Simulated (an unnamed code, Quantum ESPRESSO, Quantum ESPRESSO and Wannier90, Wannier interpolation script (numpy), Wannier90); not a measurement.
**Berry curvature and Hall response of TiCo**

Wanted: a Wannier model of TiCo with spin–orbit coupling, checked against the run, and its Hall response.

Method: PBE, plane waves, spinors with spin–orbit coupling; Wannier interpolation, in Quantum ESPRESSO and Wannier90.

### 1. Set-up

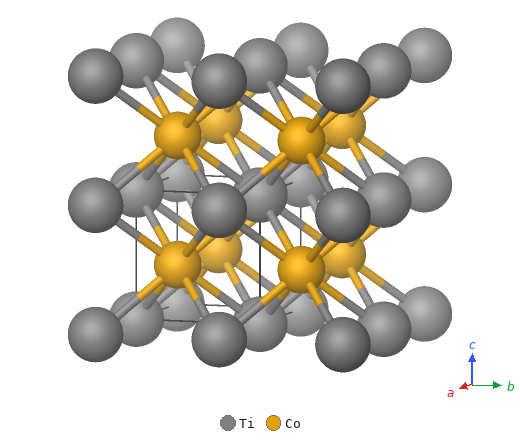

Start, viewed slightly off an axis; titanium grey, cobalt orange. 2×2×2 cells are drawn. Some periodic images of atoms are drawn too.

The cell is taken from the Materials Project. The cell comes from a database of computed structures and need not be a phase that has been made.

### 2. Self-consistent run

Anomalous and spin Hall currents need spin–orbit coupling here, so the states are spinors from the start. The run fixes the density and the energy scale for the windows of the Wannier step. With the coupling on, the direction of the moments lowers the symmetry and decides which components may be finite.

Starting order: parallel moments, majority spin along (0.00, 0.00, 1.00).

Contents of scf.in:

```
&control
  calculation = 'scf', prefix = 'w', outdir = './tmp', pseudo_dir = './pseudo'
/
&system
  ibrav = 0, nat = 2, ntyp = 2
  ecutwfc = 82
  occupations = 'smearing', smearing = 'mv', degauss = 0.009996
  nbnd = 55
  noncolin = .true., lspinorb = .true.
  starting_magnetization(2) = 0.176, angle1(2) = 0.0000, angle2(2) = 0.0000
/
&electrons
  conv_thr = 1e-09, mixing_beta = 0.4, mixing_mode = 'TF', electron_maxstep = 100
/
CELL_PARAMETERS angstrom
 2.98611099 0.00000000 0.00000000
 0.00000000 2.98611099 0.00000000
 0.00000000 0.00000000 2.98611099
ATOMIC_SPECIES
 Ti 1.0 Ti.upf
 Co 1.0 Co.upf
ATOMIC_POSITIONS crystal
 Ti 0.00000000 0.00000000 0.00000000
 Co 0.50000000 0.50000000 0.50000000
K_POINTS automatic
 7 7 7 0 0 0
```

The run is started by

```console
> OMP_NUM_THREADS=1 mpirun -n 2 pw.x -nk 2 -in scf.in > scf.out
```

The log of the run:

```text
[excerpt: banner, timings and solver notes left out]
Program PWSCF v.7.5 starts
     bravais-lattice index     =            0
     lattice parameter (alat)  =       5.6429  a.u.
     unit-cell volume          =     179.6861 (a.u.)^3
     number of atoms/cell      =            2
     number of atomic types    =            2
     number of electrons       =        29.00
     number of Kohn-Sham states=           55
     kinetic-energy cutoff     =      82.0000  Ry
     charge density cutoff     =     328.0000  Ry
     scf convergence threshold =      1.0E-09
     mixing beta               =       0.4000
     number of iterations used =            8  TF        mixing
     Exchange-correlation= PBE
                           (   1   4   3   4   0   0   0)
     Noncollinear calculation with spin-orbit
     celldm(1)=   5.642932  celldm(2)=   0.000000  celldm(3)=   0.000000
     celldm(4)=   0.000000  celldm(5)=   0.000000  celldm(6)=   0.000000
     crystal axes: (cart. coord. in units of alat)
               a(1) = (   1.000000   0.000000   0.000000 )
               a(2) = (   0.000000   1.000000   0.000000 )
               a(3) = (   0.000000   0.000000   1.000000 )
     reciprocal axes: (cart. coord. in units 2 pi/alat)
               b(1) = (  1.000000  0.000000  0.000000 )
               b(2) = (  0.000000  1.000000  0.000000 )
               b(3) = (  0.000000  0.000000  1.000000 )
     PseudoPot. # 1 for Ti read from file:
     ./pseudo/Ti.upf
     Pseudo is Norm-conserving + core correction, Zval = 12.0
     Generated using ONCVPSP code by D. R. Hamann
     PseudoPot. # 2 for Co read from file:
     ./pseudo/Co.upf
     Pseudo is Norm-conserving + core correction, Zval = 17.0
     Generated using ONCVPSP code by D. R. Hamann
     atomic species   valence    mass     pseudopotential
     Ti               12.00     1.00000     Ti( 1.00)
     Co               17.00     1.00000     Co( 1.00)
     16 Sym. Ops., with inversion, found
   Cartesian axes
     site n.     atom                  positions (alat units)
         1        Ti     tau(   1) = (   0.0000000   0.0000000   0.0000000  )
         2        Co     tau(   2) = (   0.5000000   0.5000000   0.5000000  )
     number of k points=    40  Marzari-Vanderbilt smearing, width (Ry)=  0.0100
                       cart. coord. in units 2pi/alat
        k(    1) = (   0.0000000   0.0000000   0.0000000), wk =   0.0029155
        k(    2) = (   0.0000000   0.0000000   0.1428571), wk =   0.0058309
[... cut ...]
    15.0445  15.6428  16.0838  16.1416  16.6529  16.8349  17.3191  17.3512
    18.2135  18.2961  19.6405  19.6517  20.1102  20.2394  21.0531  21.0866
    25.1297  25.2534  26.3179  26.3607  29.9875  30.0859  31.7696  31.8610
    32.3419  32.3461  36.4263  36.5164  39.7894  39.7950  40.1344
          k = 0.2857 0.4286 0.2857 (  2259 PWs)   bands (ev):
   -78.8328 -77.8469 -43.1412 -42.8337 -41.5419 -41.0448 -40.7357 -40.5011
   -40.1789 -40.1350 -16.9641 -16.9420 -16.3490 -16.3183 -16.2583 -16.2568
    13.4124  13.5720  13.6956  13.9528  14.1037  14.1574  14.3217  14.6338
    14.7077  14.8487  14.9127  15.2726  16.2506  16.7351  17.2442  17.4570
    18.5066  18.5109  19.2881  19.3091  20.5656  20.6851  22.4402  22.4899
    26.2002  26.3395  26.4967  26.5579  28.7047  28.7081  29.2143  29.2246
    32.0571  32.0747  36.0505  36.1482  40.4733  40.5013  41.8125
          k = 0.4286 0.4286 0.2857 (  2266 PWs)   bands (ev):
   -78.8324 -77.8464 -43.1436 -42.8344 -41.5447 -41.0457 -40.7349 -40.5008
   -40.1747 -40.1269 -16.9879 -16.9628 -16.3841 -16.3300 -16.2953 -16.2712
    13.4592  13.6553  13.7497  14.0442  14.0729  14.1185  14.5102  14.5789
    14.8840  15.0828  15.2869  15.4321  16.0241  16.1999  17.0818  17.2280
    18.9476  18.9517  19.7159  19.7966  21.6474  21.7560  22.8042  22.8603
    24.7974  24.9484  26.1990  26.2364  27.6014  27.6806  29.6859  29.7133
    29.9789  29.9961  33.8049  33.9031  42.4700  42.5320  43.2251
     the Fermi energy is    16.8620 ev
!    total energy              =    -424.78649656 Ry
     estimated scf accuracy    <          9.1E-10 Ry
     smearing contrib. (-TS)   =       0.00010866 Ry
     internal energy E=F+TS    =    -424.78660522 Ry
     The total energy is F=E-TS. E is the sum of the following terms:
     one-electron contribution =    -183.36190227 Ry
     hartree contribution      =     107.77661986 Ry
     xc contribution           =     -73.50427409 Ry
     ewald contribution        =    -275.69704871 Ry
     total magnetization       =    -0.00     0.00     0.84 Bohr mag/cell
     absolute magnetization    =     1.14 Bohr mag/cell
     convergence has been achieved in  13 iterations
     XML data file, charge density, pseudopotentials, collected wavefunctions
     Called by init_run:
     Called by electrons:
     Called by c_bands:
     Called by *egterg:
     Called by h_psi:
                                        0.00s GPU  (     897 calls)
     General routines
     Parallel routines
=------------------------------------------------------------------------------=
   JOB DONE.
=------------------------------------------------------------------------------=
=------------------------------------------------------------------------------=
   JOB DONE.
=------------------------------------------------------------------------------=
```

The job ended after 79 s (2 MPI ranks of Arm Neoverse V2, shared host).

Numbers from this step:

```yaml
fermi_energy: 16.86 eV
magnetization: 0, 0, 0.84 μB
absolute_magnetization: 1.14 μB
```

Spin moment in the sphere by atom:

| atom | x (μB) | y (μB) | z (μB) | size |
| --- | --- | --- | --- | --- |
| Ti1 | 0.000 | 0.000 | -0.061 | 0.061 |
| Co2 | 0.000 | 0.000 | 0.981 | 0.981 |

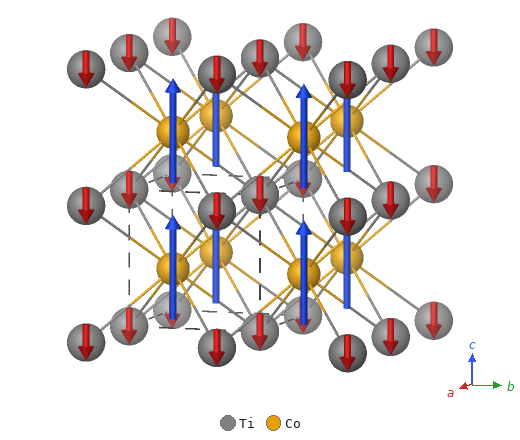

Spin moment in the sphere as arrows, the longest 0.981 μB. Each arrow also spans its atom, so small moments look longer than they are. The two directions have two colours. 2×2×2 cells are drawn. Some periodic images of atoms are drawn too.

The run ends ferromagnetic, in the typed pattern.

### 3. States along a path

A path that lies mostly off the mesh serves as the test of the interpolation.

Contents of bands.in:

```
&control
  calculation = 'bands', prefix = 'w', outdir = './tmp', pseudo_dir = './pseudo', verbosity = 'low'
/
&system
  ibrav = 0, nat = 2, ntyp = 2
  ecutwfc = 82
  occupations = 'smearing', smearing = 'mv', degauss = 0.009996
  nbnd = 55
  noncolin = .true., lspinorb = .true.
  starting_magnetization(2) = 0.176, angle1(2) = 0.0000, angle2(2) = 0.0000
/
&electrons
  conv_thr = 1e-09, mixing_beta = 0.4, mixing_mode = 'TF', electron_maxstep = 100, diago_full_acc = .true.
/
CELL_PARAMETERS angstrom
 2.98611099 0.00000000 0.00000000
 0.00000000 2.98611099 0.00000000
 0.00000000 0.00000000 2.98611099
ATOMIC_SPECIES
 Ti 1.0 Ti.upf
 Co 1.0 Co.upf
ATOMIC_POSITIONS crystal
 Ti 0.00000000 0.00000000 0.00000000
 Co 0.50000000 0.50000000 0.50000000
K_POINTS crystal_b
6
 0.00000000 0.00000000 0.00000000 10
 0.00000000 0.50000000 0.00000000 10
 0.50000000 0.50000000 0.00000000 10
 0.00000000 0.00000000 0.00000000 10
 0.50000000 0.50000000 0.50000000 10
 0.00000000 0.50000000 0.00000000 10
```

The run is started by

```console
> OMP_NUM_THREADS=1 mpirun -n 2 pw.x -nk 2 -in bands.in > bands.out
```

The log of the run:

```text
[excerpt: banner, timings and solver notes left out]
[banner, memory and clock lines left out]
     bravais-lattice index     =            0
     lattice parameter (alat)  =       5.6429  a.u.
     unit-cell volume          =     179.6861 (a.u.)^3
     number of atoms/cell      =            2
     number of atomic types    =            2
     number of electrons       =        29.00
     number of Kohn-Sham states=           55
     kinetic-energy cutoff     =      82.0000  Ry
     charge density cutoff     =     328.0000  Ry
     Exchange-correlation= PBE
[...]
Error in routine cdiaghg (207):
     S matrix not positive definite
 %%%%%%%%%%%%%%%%%%%%%%%%%%%%%%%%%%%%%%%%%%%%%%%%%%%%%%%%%%%%%%%%%%%%%%%%%%%%%%
     stopping ...
MPI_ABORT was invoked on rank 0 in communicator MPI_COMM_WORLD
  Errorcode: 207
NOTE: invoking MPI_ABORT causes Open MPI to kill all MPI processes.
You may or may not see output from other processes, depending on
exactly when Open MPI kills them.
"abort". This may have caused other processes in the application to be
terminated by signals sent by prterun (as reported here).
"abort". This may have caused other processes in the application to be
terminated by signals sent by prterun (as reported here).
```

Run time: 9.6 s. Hardware: 2 MPI ranks.

The run ended with an error.

### 4. Non-self-consistent run

This interface needs every point of a uniform mesh, without symmetry, and many empty states for the outer window.

Contents of nscf.in:

```
&control
  calculation = 'nscf', prefix = 'w', outdir = './tmp', pseudo_dir = './pseudo', verbosity = 'low'
/
&system
  ibrav = 0, nat = 2, ntyp = 2
  ecutwfc = 82
  occupations = 'smearing', smearing = 'mv', degauss = 0.009996
  nbnd = 90
  noncolin = .true., lspinorb = .true.
  starting_magnetization(2) = 0.176, angle1(2) = 0.0000, angle2(2) = 0.0000
  nosym = .true., noinv = .true.
/
&electrons
  conv_thr = 1e-09, mixing_beta = 0.4, mixing_mode = 'TF', electron_maxstep = 100, diago_full_acc = .true.
/
CELL_PARAMETERS angstrom
 2.98611099 0.00000000 0.00000000
 0.00000000 2.98611099 0.00000000
 0.00000000 0.00000000 2.98611099
ATOMIC_SPECIES
 Ti 1.0 Ti.upf
 Co 1.0 Co.upf
ATOMIC_POSITIONS crystal
 Ti 0.00000000 0.00000000 0.00000000
 Co 0.50000000 0.50000000 0.50000000
K_POINTS crystal
125
 0.0000000000 0.0000000000 0.0000000000 0.00800000
 0.0000000000 0.0000000000 0.2000000000 0.00800000
 0.0000000000 0.0000000000 0.4000000000 0.00800000
 ... (the rest of the uniform mesh)
```

The run is started by

```console
> OMP_NUM_THREADS=1 mpirun -n 2 pw.x -nk 2 -in nscf.in > nscf.out
```

The log of the run:

```text
[excerpt: banner, timings and solver notes left out]
[banner, memory and clock lines left out]
     bravais-lattice index     =            0
     lattice parameter (alat)  =       5.6429  a.u.
     unit-cell volume          =     179.6861 (a.u.)^3
     number of atoms/cell      =            2
     number of atomic types    =            2
     number of electrons       =        29.00
     number of Kohn-Sham states=           90
     kinetic-energy cutoff     =      82.0000  Ry
     charge density cutoff     =     328.0000  Ry
[...]
new r_m :   0.3572 (alat units)  2.0159 (a.u.) for type    2
     The potential is recalculated from file :
     ./tmp/w.save/charge-density
     Starting wfcs are   40 randomized atomic wfcs +   50 random wfcs
     Band Structure Calculation
     End of band structure calculation
     Number of k-points >= 100: set verbosity='high' to print the bands.
     the Fermi energy is    16.7080 ev
     (compare with:    16.8620 eV, computed in scf)
     XML data file, pseudopotentials, collected wavefunctions
                                        0.00s GPU  (    2387 calls)
                                        0.00s GPU  (    2387 calls)
```

The job ended after 4.9 min (2 MPI ranks).

### 5. The interface to Wannier90

Overlaps between neighbouring points give spreads and the position operator; the spin matrices serve the spin current.

Contents of pw2wan.in:

```
&inputpp
  outdir = './tmp', prefix = 'w', seedname = 'w'
  write_mmn = .true., write_amn = .true., write_spn = .true., spn_formatted = .true.
/
```

The run is started by

```console
> OMP_NUM_THREADS=1 mpirun -n 2 pw2wannier90.x -in pw2wan.in > pw2wannier90.out
```

The log of the run:

```text
[excerpt: banner, timings and solver notes left out]
[banner, memory and clock lines left out]
     Reading nscf_save data
     ./tmp/w.save/
     IMPORTANT: XC functional enforced from input :
     Exchange-correlation= PBE
                           (   1   4   3   4   0   0   0)
     Any further DFT definition will be discarded
     Please, verify this is what you really want
     Reading collected, re-writing distributed wavefunctions
      Spin CASE ( non-collinear )
  Wannier mode is: standalone
  -----------------
  *** Reading nnkp
  -----------------
[...]
0.000000    0.000000    0.000000  1  1  1    1.000000
[... cut ...]
  *** Compute  A projections
  Number of local k points =      125
  AMN calculated
  ---------------
  *** Compute  M
  ---------------
  Number of local k points =      125
  MMN calculated
  ------------------
  *** Compute  Spin
  ------------------
  Number of local k points =      125
  SPIN calculated
  *** Orbital terms are not computed
  *** SHC terms are not computed
  ----------------
  *** Write bands
  ----------------
  *** Plot info is not printed
  *** Parity info is not printed
  ------------
  *** Stop pp
  ------------
     Internal routines:
     Internal routines:
```

Wall time 63 s (2 MPI ranks); 2.1 min of CPU time.

### 6. Wannier90

The subspace is chosen for smoothness across the zone with the frozen states kept; with no localisation steps the functions are the projections of the trial orbitals on that subspace.

Contents of w.win:

```
num_wann = 36
num_bands = 74
exclude_bands = 1-16
dis_win_max = 62.68
dis_froz_max = 19.86
dis_num_iter = 100
dis_conv_tol = 1e-7
dis_mix_ratio = 0.8
num_iter = 0
conv_tol = 1e-6
conv_window = 4
num_print_cycles = 50
guiding_centres = true
spinors = true
spn_formatted = true
write_u_matrices = true
begin projections
f=0.000000,0.000000,0.000000:s;p;d
f=0.500000,0.500000,0.500000:s;p;d
end projections
begin unit_cell_cart
ang
 2.98611099 0.00000000 0.00000000
 0.00000000 2.98611099 0.00000000
 0.00000000 0.00000000 2.98611099
end unit_cell_cart
begin atoms_frac
Ti 0.00000000 0.00000000 0.00000000
Co 0.50000000 0.50000000 0.50000000
end atoms_frac
mp_grid = 5 5 5
begin kpoints
 0.0000000000 0.0000000000 0.0000000000
 0.0000000000 0.0000000000 0.2000000000
 0.0000000000 0.0000000000 0.4000000000
 ... (the rest of the uniform mesh)
end kpoints
```

The run is started by

```console
> OMP_NUM_THREADS=1 mpirun -n 2 wannier90.x w > wannier90.out
```

The log of the run:

```text
[excerpt: banners, tables of k-points and intermediate centres left out]
                                    SYSTEM
                                    ------
                              Lattice Vectors (Ang)
                    a_1     2.986111   0.000000   0.000000
                    a_2     0.000000   2.986111   0.000000
                    a_3     0.000000   0.000000   2.986111
                   Unit Cell Volume:      26.62673  (Ang^3)
                        Reciprocal-Space Vectors (Ang^-1)
                    b_1     2.104137   0.000000   0.000000
                    b_2     0.000000   2.104137   0.000000
                    b_3     0.000000   0.000000   2.104137
 *----------------------------------------------------------------------------*
 |   Site       Fractional Coordinate          Cartesian Coordinate (Ang)     |
 +----------------------------------------------------------------------------+
 | ti   1   0.00000   0.00000   0.00000   |    0.00000   0.00000   0.00000    |
 | co   1   0.50000   0.50000   0.50000   |    1.49306   1.49306   1.49306    |
 *----------------------------------------------------------------------------*
                                ------------
                                K-POINT GRID
                                ------------
             Grid size =  5 x  5 x  5      Total points =  125
 *---------------------------------- MAIN ------------------------------------*
 |  Number of Wannier Functions               :                36             |
 |  Number of Objective Wannier Functions     :                36             |
 |  Number of input Bloch states              :                74             |
[... cut ...]
  WF centre and spread    4  ( -0.000000, -0.000000,  0.000000 )     2.01782351
  WF centre and spread    5  ( -0.000000,  0.000000,  0.000000 )     2.02765589
  WF centre and spread    6  (  0.000000, -0.000000,  0.000000 )     2.01780676
  WF centre and spread    7  (  0.000000, -0.000000,  0.000000 )     2.02765589
  WF centre and spread    8  ( -0.000000,  0.000000, -0.000000 )     2.01780676
  WF centre and spread    9  ( -0.000000, -0.000000, -0.000000 )     0.81422287
  WF centre and spread   10  (  0.000000, -0.000000,  0.000000 )     0.81007417
  WF centre and spread   11  ( -0.000000,  0.000000,  0.000000 )     0.74962864
  WF centre and spread   12  ( -0.000000, -0.000000, -0.000000 )     0.74422117
  WF centre and spread   13  (  0.000000, -0.000000, -0.000000 )     0.74962864
  WF centre and spread   14  (  0.000000,  0.000000, -0.000000 )     0.74422117
  WF centre and spread   15  ( -0.000000,  0.000000,  0.000000 )     0.81421028
  WF centre and spread   16  (  0.000000,  0.000000,  0.000000 )     0.81009441
  WF centre and spread   17  (  0.000000, -0.000000,  0.000000 )     0.74959391
  WF centre and spread   18  ( -0.000000, -0.000000, -0.000000 )     0.74405912
  WF centre and spread   19  (  1.493055,  1.493055,  1.493055 )     1.61344432
  WF centre and spread   20  (  1.493055,  1.493055,  1.493055 )     1.64688078
  WF centre and spread   21  (  1.493055,  1.493055,  1.493055 )     1.59603477
  WF centre and spread   22  (  1.493055,  1.493055,  1.493055 )     1.62734913
  WF centre and spread   23  (  1.493055,  1.493055,  1.493055 )     1.59594077
  WF centre and spread   24  (  1.493055,  1.493055,  1.493055 )     1.62681664
  WF centre and spread   25  (  1.493055,  1.493055,  1.493055 )     1.59594077
  WF centre and spread   26  (  1.493055,  1.493055,  1.493055 )     1.62681664
  WF centre and spread   27  (  1.493055,  1.493055,  1.493055 )     0.50254817
  WF centre and spread   28  (  1.493055,  1.493055,  1.493055 )     0.53009913
  WF centre and spread   29  (  1.493055,  1.493055,  1.493055 )     0.54797340
  WF centre and spread   30  (  1.493055,  1.493055,  1.493055 )     0.55289826
  WF centre and spread   31  (  1.493055,  1.493055,  1.493055 )     0.54797340
  WF centre and spread   32  (  1.493055,  1.493055,  1.493055 )     0.55289826
  WF centre and spread   33  (  1.493055,  1.493055,  1.493055 )     0.50255146
  WF centre and spread   34  (  1.493055,  1.493055,  1.493055 )     0.53009381
  WF centre and spread   35  (  1.493055,  1.493055,  1.493055 )     0.54797271
  WF centre and spread   36  (  1.493055,  1.493055,  1.493055 )     0.55289635
  Sum of centres and spreads ( 26.874999, 26.874999, 26.874999 )    42.25305526
         Spreads (Ang^2)       Omega I      =    23.592943509
        ================       Omega D      =     0.000022266
                               Omega OD     =    18.660089481
    Final Spread (Ang^2)       Omega Total  =    42.253055256
 Writing checkpoint file w.chk... done
 *---------------------------------------------------------------------------*
 |                               PLOTTING                                    |
 *---------------------------------------------------------------------------*
 *===========================================================================*
 *===========================================================================*
 All done: wannier90 exiting
```

This step gave:

* gauge-invariant spread: 23.59 Å²
* diagonal spread: 2.23e-5 Å²
* off-diagonal spread: 18.66 Å²
* total spread: 42.25 Å²

(Part 1 of 2 ends here.)

[Logs and program files are shortened in this print: banners, set-up blocks, solver, clock and traceback lines can be left out without a mark of their own.]

[Logs are printed without paths, hosts, clocks, repeated set-up lines and the standing remarks that a program may print on its own settings, such as how far it seeks lower states.]

[Hosts, paths, dates, database ids (printed as entryN), source tags and the programs' standing remarks are cut or masked in the printed files.]

[Where a cell is said to come from a database of computed structures, the database is the Materials Project.]

[Lattice constants of own cells that a recipe calls measured were typed without a cited source.]
